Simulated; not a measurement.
# CHBr3: Born-Oppenheimer dynamics

Aim: follow CHBr3 for 20 steps at constant energy (1500 K) and see how far bonds stretch and how energy moves between motion and potential.

Method: revPBE/6-31G* with D3(BJ) with three-body dispersion; program: unnamed code, Gaussian basis.

## Step 1: Structure used throughout

The structure was relaxed beforehand with PBE0-D4/def2-TZVP.

SMILES `BrC(Br)Br`, 5 atoms, charge 0, spin multiplicity 1.

Atoms are counted from 1 here; the program's logs count them from 0.

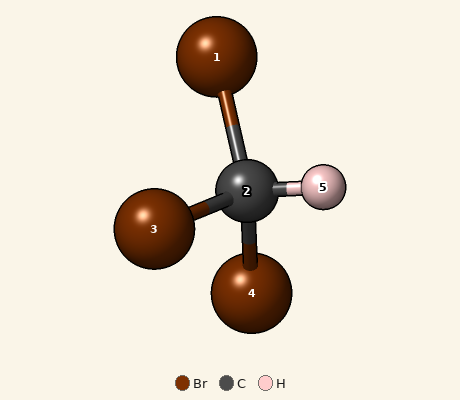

The structure; bromine brown, carbon dark grey, hydrogen pink; atoms are numbered from 1 in the order of the file.

## Step 2: The run

File in.yaml:

```yaml
crystal:
  periodic: [false, false, false]
  atoms:
    - {symbol: Br, position_ang: [-0.678532, 0.301694, 1.738165]}
    - {symbol: C, position_ang: [0.069953, 0.097555, -0.020629]}
    - {symbol: Br, position_ang: [1.208401, -1.447054, -0.136137]}
    - {symbol: Br, position_ang: [-1.291548, 0.082948, -1.377561]}
    - {symbol: H, position_ang: [0.691726, 0.964858, -0.203839]}
basis:
  gaussian: {orbitals: "6-31G*"}
hamiltonian: {xc: {name: revPBE}, dispersion: d3bjatm}
md: {timestep: 1 fs, n_steps: 20, ensemble: nve, temperature: 1500, initial_velocities: maxwell_boltzmann, seed: 737}
```

Launch:

```sh
$ dft run in.yaml --threads 4 --pin off --events-out ev --progress --plain --max-ram 10444MiB
```

Standard output:

```text
Functional definition: revPBE
  name "revPBE"
  cite "Zhang & Yang, Phys. Rev. Lett. 80, 890 (1998) doi:10.1103/PhysRevLett.80.890"
  cite "Perdew, Burke & Ernzerhof, Phys. Rev. Lett. 77, 3865 (1996) doi:10.1103/PhysRevLett.77.3865"
  parameter kappa = 1.245
  parameter beta = 0.06672455060314922
  exchange = pbe_x(kappa = kappa, mu = beta*pi^2/3)
  correlation = pbe_c(beta = beta)
1269 factors; their error is unknown
mean field evaluation 1: about -211148.2614 eV, gradient 2.2e1 eV
mean field evaluation 2: about -211145.0845 eV, gradient 4.1e1 eV
mean field evaluation 4: about -211149.2758 eV, gradient 6.7e-1 eV
mean field evaluation 8: about -211149.2381 eV, gradient 3.5e-2 eV
mean field -211149.23814267 eV, -7759.5913796490 hartree, gradient 5.8e-5 eV, S^2 0.000000; 0 other end points of the search recorded, 0 dependent functions left out
the calculation of the forces begins
reference -211149.23817968 eV, -7759.5913810090 hartree; 56, 56 occupied and 66, 66 virtual orbitals, 1269 factors
md step     0: t =     0.00 fs  T =  1500.0 K  F+E_penalty+E_count = -211149.65547771 eV  E_kin = 0.581670 eV  conserved = -211149.07380772 eV  (24 SCF iters)
these checks for a lower state are left out or cut short: starts, cluster_reference, orbital_swaps, neighbouring_geometries, increment
1269 factors; their error is unknown
mean field evaluation 16: about -211149.2573 eV, gradient 1.3e0 eV
mean field -211149.22773831 eV, -7759.5909972958 hartree, gradient 1.7e-5 eV, S^2 0.000000; 0 other end points of the search recorded, 0 dependent functions left out
the calculation of the forces begins
reference -211149.22777532 eV, -7759.5909986561 hartree; 56, 56 occupied and 66, 66 virtual orbitals, 1269 factors
md step     1: t =     1.00 fs  T =  1476.5 K  F+E_penalty+E_count = -211149.64513365 eV  E_kin = 0.572542 eV  conserved = -211149.07259144 eV  (27 SCF iters, 3 dispersion substeps)
these checks for a lower state are left out or cut short: starts, cluster_reference, orbital_swaps, neighbouring_geometries, increment
1269 factors; their error is unknown
mean field -211149.20786453 eV, -7759.5902669480 hartree, gradient 1.6e-5 eV, S^2 0.000000; 0 other end points of the search recorded, 0 dependent functions left out
the calculation of the forces begins
reference -211149.20790153 eV, -7759.5902683076 hartree; 56, 56 occupied and 66, 66 virtual orbitals, 1269 factors
md step     2: t =     2.00 fs  T =  1427.2 K  F+E_penalty+E_count = -211149.62513753 eV  E_kin = 0.553447 eV  conserved = -211149.07169072 eV  (29 SCF iters, 3 dispersion substeps)
these checks for a lower state are left out or cut short: starts, cluster_reference, orbital_swaps, neighbouring_geometries, increment
1269 factors; their error is unknown
mean field evaluation 32: about -211149.1910 eV, gradient 2.1e-1 eV
mean field -211149.19105096 eV, -7759.5896490606 hartree, gradient 1.7e-5 eV, S^2 0.000000; 0 other end points of the search recorded, 0 dependent functions left out
the calculation of the forces begins
reference -211149.19108792 eV, -7759.5896504189 hartree; 56, 56 occupied and 66, 66 virtual orbitals, 1269 factors
md step     3: t =     3.00 fs  T =  1381.4 K  F+E_penalty+E_count = -211149.60798324 eV  E_kin = 0.535667 eV  conserved = -211149.07231615 eV  (29 SCF iters, 3 dispersion substeps)
these checks for a lower state are left out or cut short: starts, cluster_reference, orbital_swaps, neighbouring_geometries, increment
1269 factors; their error is unknown
mean field -211149.16888220 eV, -7759.5888343739 hartree, gradient 1.8e-5 eV, S^2 0.000000; 0 other end points of the search recorded, 0 dependent functions left out
the calculation of the forces begins
reference -211149.16891915 eV, -7759.5888357316 hartree; 56, 56 occupied and 66, 66 virtual orbitals, 1269 factors
md step     4: t =     4.00 fs  T =  1321.0 K  F+E_penalty+E_count = -211149.58529174 eV  E_kin = 0.512249 eV  conserved = -211149.07304234 eV  (29 SCF iters, 3 dispersion substeps)
these checks for a lower state are left out or cut short: starts, cluster_reference, orbital_swaps, neighbouring_geometries, increment
1269 factors; their error is unknown
mean field -211149.13069806 eV, -7759.5874311326 hartree, gradient 2.0e-5 eV, S^2 0.000000; 0 other end points of the search recorded, 0 dependent functions left out
the calculation of the forces begins
reference -211149.13073500 eV, -7759.5874324900 hartree; 56, 56 occupied and 66, 66 virtual orbitals, 1269 factors
md step     5: t =     5.00 fs  T =  1222.1 K  F+E_penalty+E_count = -211149.54650130 eV  E_kin = 0.473889 eV  conserved = -211149.07261207 eV  (29 SCF iters, 3 dispersion substeps)
these checks for a lower state are left out or cut short: starts, cluster_reference, orbital_swaps, neighbouring_geometries, increment
1269 factors; their error is unknown
mean field -211149.08196644 eV, -7759.5856402787 hartree, gradient 2.2e-5 eV, S^2 0.000000; 0 other end points of the search recorded, 0 dependent functions left out
the calculation of the forces begins
reference -211149.08200337 eV, -7759.5856416355 hartree; 56, 56 occupied and 66, 66 virtual orbitals, 1269 factors
md step     6: t =     6.00 fs  T =  1097.5 K  F+E_penalty+E_count = -211149.49719949 eV  E_kin = 0.425597 eV  conserved = -211149.07160295 eV  (29 SCF iters, 3 dispersion substeps)
these checks for a lower state are left out or cut short: starts, cluster_reference, orbital_swaps, neighbouring_geometries, increment
1269 factors; their error is unknown
mean field evaluation 64: about -211149.0374 eV, gradient 2.3e-5 eV
mean field -211149.03737929 eV, -7759.5840017310 hartree, gradient 2.3e-5 eV, S^2 0.000000; 0 other end points of the search recorded, 0 dependent functions left out
the calculation of the forces begins
reference -211149.03741619 eV, -7759.5840030870 hartree; 56, 56 occupied and 66, 66 virtual orbitals, 1269 factors
md step     7: t =     7.00 fs  T =   982.9 K  F+E_penalty+E_count = -211149.45217393 eV  E_kin = 0.381157 eV  conserved = -211149.07101740 eV  (29 SCF iters, 3 dispersion substeps)
these checks for a lower state are left out or cut short: starts, cluster_reference, orbital_swaps, neighbouring_geometries, increment
1269 factors; their error is unknown
mean field -211149.00578144 eV, -7759.5828405314 hartree, gradient 2.3e-5 eV, S^2 0.000000; 0 other end points of the search recorded, 0 dependent functions left out
the calculation of the forces begins
reference -211149.00581833 eV, -7759.5828418871 hartree; 56, 56 occupied and 66, 66 virtual orbitals, 1269 factors
md step     8: t =     8.00 fs  T =   900.1 K  F+E_penalty+E_count = -211149.42032121 eV  E_kin = 0.349037 eV  conserved = -211149.07128389 eV  (29 SCF iters, 3 dispersion substeps)
these checks for a lower state are left out or cut short: starts, cluster_reference, orbital_swaps, neighbouring_geometries, increment
1269 factors; their error is unknown
mean field -211148.98313252 eV, -7759.5820081990 hartree, gradient 2.2e-5 eV, S^2 0.000000; 0 other end points of the search recorded, 0 dependent functions left out
the calculation of the forces begins
reference -211148.98316943 eV, -7759.5820095552 hartree; 56, 56 occupied and 66, 66 virtual orbitals, 1269 factors
md step     9: t =     9.00 fs  T =   839.3 K  F+E_penalty+E_count = -211149.39760665 eV  E_kin = 0.325473 eV  conserved = -211149.07213398 eV  (29 SCF iters, 3 dispersion substeps)
these checks for a lower state are left out or cut short: starts, cluster_reference, orbital_swaps, neighbouring_geometries, increment
1269 factors; their error is unknown
mean field -211148.95689375 eV, -7759.5810439420 hartree, gradient 2.2e-5 eV, S^2 0.000000; 0 other end points of the search recorded, 0 dependent functions left out
the calculation of the forces begins
reference -211148.95693069 eV, -7759.5810452995 hartree; 56, 56 occupied and 66, 66 virtual orbitals, 1269 factors
md step    10: t =    10.00 fs  T =   770.5 K  F+E_penalty+E_count = -211149.37144139 eV  E_kin = 0.298770 eV  conserved = -211149.07267124 eV  (29 SCF iters, 3 dispersion substeps)
these checks for a lower state are left out or cut short: starts, cluster_reference, orbital_swaps, neighbouring_geometries, increment
1269 factors; their error is unknown
mean field -211148.91989177 eV, -7759.5796841441 hartree, gradient 2.1e-5 eV, S^2 0.000000; 0 other end points of the search recorded, 0 dependent functions left out
the calculation of the forces begins
reference -211148.91992874 eV, -7759.5796855029 hartree; 56, 56 occupied and 66, 66 virtual orbitals, 1269 factors
md step    11: t =    11.00 fs  T =   676.9 K  F+E_penalty+E_count = -211149.33454450 eV  E_kin = 0.262487 eV  conserved = -211149.07205746 eV  (29 SCF iters, 3 dispersion substeps)
these checks for a lower state are left out or cut short: starts, cluster_reference, orbital_swaps, neighbouring_geometries, increment
1269 factors; their error is unknown
mean field evaluation 96: about -211148.8815 eV, gradient 6.5e-5 eV
mean field -211148.88151268 eV, -7759.5782737388 hartree, gradient 2.1e-5 eV, S^2 0.000000; 0 other end points of the search recorded, 0 dependent functions left out
the calculation of the forces begins
reference -211148.88154968 eV, -7759.5782750984 hartree; 56, 56 occupied and 66, 66 virtual orbitals, 1269 factors
md step    12: t =    12.00 fs  T =   580.6 K  F+E_penalty+E_count = -211149.29617273 eV  E_kin = 0.225153 eV  conserved = -211149.07101963 eV  (29 SCF iters, 3 dispersion substeps)
these checks for a lower state are left out or cut short: starts, cluster_reference, orbital_swaps, neighbouring_geometries, increment
1269 factors; their error is unknown
mean field -211148.85619013 eV, -7759.5773431521 hartree, gradient 2.2e-5 eV, S^2 0.000000; 0 other end points of the search recorded, 0 dependent functions left out
the calculation of the forces begins
reference -211148.85622711 eV, -7759.5773445112 hartree; 56, 56 occupied and 66, 66 virtual orbitals, 1269 factors
md step    13: t =    13.00 fs  T =   514.2 K  F+E_penalty+E_count = -211149.27067077 eV  E_kin = 0.199389 eV  conserved = -211149.07128215 eV  (29 SCF iters, 3 dispersion substeps)
these checks for a lower state are left out or cut short: starts, cluster_reference, orbital_swaps, neighbouring_geometries, increment
1269 factors; their error is unknown
mean field -211148.84018434 eV, -7759.5767549504 hartree, gradient 2.3e-5 eV, S^2 0.000000; 0 other end points of the search recorded, 0 dependent functions left out
the calculation of the forces begins
reference -211148.84022127 eV, -7759.5767563074 hartree; 56, 56 occupied and 66, 66 virtual orbitals, 1269 factors
md step    14: t =    14.00 fs  T =   469.0 K  F+E_penalty+E_count = -211149.25430040 eV  E_kin = 0.181852 eV  conserved = -211149.07244802 eV  (29 SCF iters, 3 dispersion substeps)
these checks for a lower state are left out or cut short: starts, cluster_reference, orbital_swaps, neighbouring_geometries, increment
1269 factors; their error is unknown
mean field -211148.81699617 eV, -7759.5759028005 hartree, gradient 2.4e-5 eV, S^2 0.000000; 0 other end points of the search recorded, 0 dependent functions left out
the calculation of the forces begins
reference -211148.81703300 eV, -7759.5759041541 hartree; 56, 56 occupied and 66, 66 virtual orbitals, 1269 factors
md step    15: t =    15.00 fs  T =   407.3 K  F+E_penalty+E_count = -211149.23065789 eV  E_kin = 0.157938 eV  conserved = -211149.07271945 eV  (29 SCF iters, 3 dispersion substeps)
these checks for a lower state are left out or cut short: starts, cluster_reference, orbital_swaps, neighbouring_geometries, increment
1269 factors; their error is unknown
mean field -211148.78220217 eV, -7759.5746241448 hartree, gradient 2.6e-5 eV, S^2 0.000000; 0 other end points of the search recorded, 0 dependent functions left out
the calculation of the forces begins
reference -211148.78223891 eV, -7759.5746254949 hartree; 56, 56 occupied and 66, 66 virtual orbitals, 1269 factors
1269 factors; their error is unknown
mean field evaluation 128: about -211148.8213 eV, gradient 2.2e-1 eV
mean field -211148.78220217 eV, -7759.5746241448 hartree, gradient 2.6e-5 eV, S^2 0.000000; 1 other end points of the search recorded, 0 dependent functions left out
the calculation of the forces begins
reference -211148.78223891 eV, -7759.5746254949 hartree; 56, 56 occupied and 66, 66 virtual orbitals, 1269 factors
md step    16: t =    16.00 fs  T =   318.7 K  F+E_penalty+E_count = -211149.19546162 eV  E_kin = 0.123584 eV  conserved = -211149.07187781 eV  (27 SCF iters, 3 dispersion substeps)
these checks for a lower state are left out or cut short: starts, cluster_reference, orbital_swaps, neighbouring_geometries, increment
1269 factors; their error is unknown
mean field -211148.74791510 eV, -7759.5733641182 hartree, gradient 9.2e-6 eV, S^2 0.000000; 0 other end points of the search recorded, 0 dependent functions left out
the calculation of the forces begins
reference -211148.74795178 eV, -7759.5733654660 hartree; 56, 56 occupied and 66, 66 virtual orbitals, 1269 factors
md step    17: t =    17.00 fs  T =   232.1 K  F+E_penalty+E_count = -211149.16094600 eV  E_kin = 0.089998 eV  conserved = -211149.07094809 eV  (30 SCF iters, 3 dispersion substeps)
these checks for a lower state are left out or cut short: starts, cluster_reference, orbital_swaps, neighbouring_geometries, increment
1269 factors; their error is unknown
mean field -211148.72820959 eV, -7759.5726399541 hartree, gradient 9.4e-6 eV, S^2 0.000000; 0 other end points of the search recorded, 0 dependent functions left out
the calculation of the forces begins
reference -211148.72824625 eV, -7759.5726413012 hartree; 56, 56 occupied and 66, 66 virtual orbitals, 1269 factors
md step    18: t =    18.00 fs  T =   181.9 K  F+E_penalty+E_count = -211149.14124948 eV  E_kin = 0.070518 eV  conserved = -211149.07073114 eV  (31 SCF iters, 3 dispersion substeps)
these checks for a lower state are left out or cut short: starts, cluster_reference, orbital_swaps, neighbouring_geometries, increment
1269 factors; their error is unknown
mean field evaluation 160: about -211148.7644 eV, gradient 5.5e-1 eV
mean field -211148.72642098 eV, -7759.5725742238 hartree, gradient 9.4e-6 eV, S^2 0.000000; 0 other end points of the search recorded, 0 dependent functions left out
the calculation of the forces begins
reference -211148.72645766 eV, -7759.5725755719 hartree; 56, 56 occupied and 66, 66 virtual orbitals, 1269 factors
md step    19: t =    19.00 fs  T =   176.3 K  F+E_penalty+E_count = -211149.13971674 eV  E_kin = 0.068359 eV  conserved = -211149.07135821 eV  (31 SCF iters, 3 dispersion substeps)
these checks for a lower state are left out or cut short: starts, cluster_reference, orbital_swaps, neighbouring_geometries, increment
1269 factors; their error is unknown
mean field -211148.73305665 eV, -7759.5728180802 hartree, gradient 2.6e-5 eV, S^2 0.000000; 0 other end points of the search recorded, 0 dependent functions left out
the calculation of the forces begins
reference -211148.73309340 eV, -7759.5728194308 hartree; 56, 56 occupied and 66, 66 virtual orbitals, 1269 factors
1269 factors; their error is unknown
mean field evaluation 192: about -211148.7331 eV, gradient 2.5e-5 eV
mean field -211148.73305665 eV, -7759.5728180802 hartree, gradient 2.6e-5 eV, S^2 0.000000; 1 other end points of the search recorded, 0 dependent functions left out
the calculation of the forces begins
reference -211148.73309340 eV, -7759.5728194308 hartree; 56, 56 occupied and 66, 66 virtual orbitals, 1269 factors
md step    20: t =    20.00 fs  T =   192.3 K  F+E_penalty+E_count = -211149.14681227 eV  E_kin = 0.074558 eV  conserved = -211149.07225388 eV  (27 SCF iters, 3 dispersion substeps)
Total energy: -211149.14684902 eV, -7759.5880246694 hartree
Atom 0 at    -0.683832     0.292955     1.748728 Å, force     0.517465     0.551937     0.160443 eV/Å
Atom 1 at     0.310120     0.283614     0.049015 Å, force    -2.482705    -1.003086    -0.528411 eV/Å
Atom 2 at     1.158617    -1.432938    -0.155845 Å, force     1.172001     0.232397     0.122561 eV/Å
Atom 3 at    -1.274266     0.046083    -1.379511 Å, force     0.700337     0.878548     0.214743 eV/Å
Atom 4 at     0.826544     1.243938    -0.154168 Å, force     0.092902    -0.659796     0.030664 eV/Å
Dipole moment:     0.261121     0.133819     0.086590 e Å
```

It took 30 s on 4 threads of Arm Neoverse V1, shared host.

## Step 3: The trajectory

Every 1 steps, with energies from the start:

| time (fs) | T (K) | potential (meV) | conserved (meV) | C2–Br4 (Å) |
| --- | --- | --- | --- | --- |
| 0.0 | 1500 | 0.0 | 0.00 | 1.922 |
| 1.0 | 1476 | 10.3 | 1.22 | 1.941 |
| 2.0 | 1427 | 30.3 | 2.12 | 1.959 |
| 3.0 | 1381 | 47.5 | 1.49 | 1.977 |
| 4.0 | 1321 | 70.2 | 0.77 | 1.995 |
| 5.0 | 1222 | 109.0 | 1.20 | 2.012 |
| 6.0 | 1098 | 158.3 | 2.20 | 2.028 |
| 7.0 | 983 | 203.3 | 2.79 | 2.045 |
| 8.0 | 900 | 235.2 | 2.52 | 2.061 |
| 9.0 | 839 | 257.9 | 1.67 | 2.076 |
| 10.0 | 770 | 284.0 | 1.14 | 2.091 |
| 11.0 | 677 | 320.9 | 1.75 | 2.104 |
| 12.0 | 581 | 359.3 | 2.79 | 2.116 |
| 13.0 | 514 | 384.8 | 2.53 | 2.126 |
| 14.0 | 469 | 401.2 | 1.36 | 2.134 |
| 15.0 | 407 | 424.8 | 1.09 | 2.140 |
| 16.0 | 319 | 460.0 | 1.93 | 2.145 |
| 17.0 | 232 | 494.5 | 2.86 | 2.147 |
| 18.0 | 182 | 514.2 | 3.08 | 2.149 |
| 19.0 | 176 | 515.8 | 2.45 | 2.149 |
| 20.0 | 192 | 508.7 | 1.55 | 2.146 |

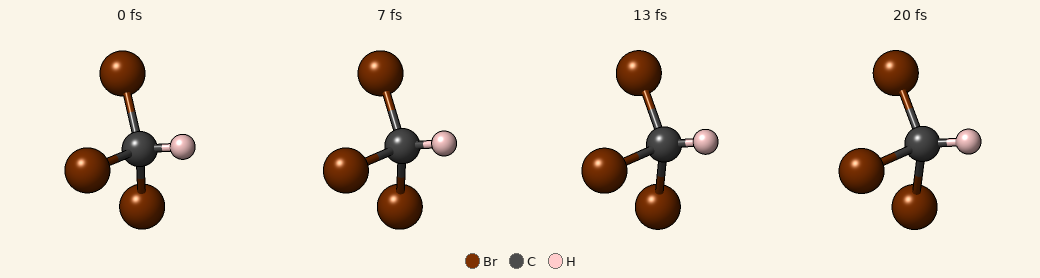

Four frames; sticks are those of the first frame.

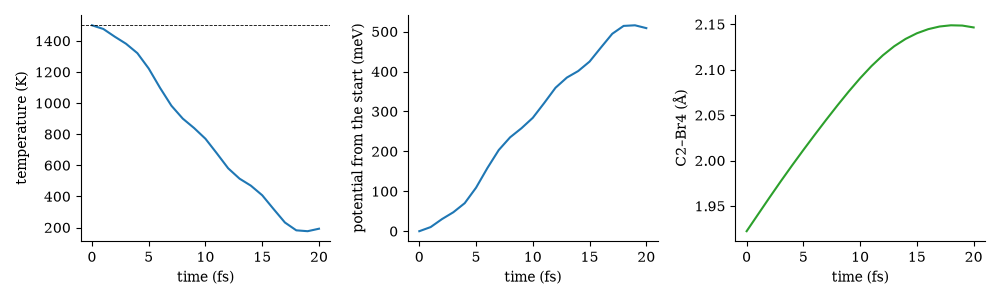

Temperature (the set value dashed), potential energy and the bond that swings most.

Positions (Å) and forces (eV/Å) at 20.0 fs:

```xyz
5

Br   -0.684    0.293    1.749    0.517    0.552    0.160
C     0.310    0.284    0.049   -2.483   -1.003   -0.528
Br    1.159   -1.433   -0.156    1.172    0.232    0.123
Br   -1.274    0.046   -1.380    0.700    0.879    0.215
H     0.827    1.244   -0.154    0.093   -0.660    0.031
```

## Step 4: Results

```
                              quantity                          value
                                length             20 steps of 1.0 fs
     temperature, first and last frame                    1500, 192 K
              temperature, second half  mean 411 K, from 176 to 770 K
                swing of the potential                        516 meV
largest change of the conserved energy                       3.08 meV
                       range of C2–Br4               1.922 to 2.149 Å
```

**Reading.** The temperature starts at 1500 K and ranges from 176 to 1500 K; in so small a system it swings widely. The conserved energy moves by 3.08 meV, 0.6 % of the potential's swing, so the step is short enough for this stretch. C2–Br4 swings most, by 0.23 Å; no bond breaks. A run of 20 fs gives no averages.
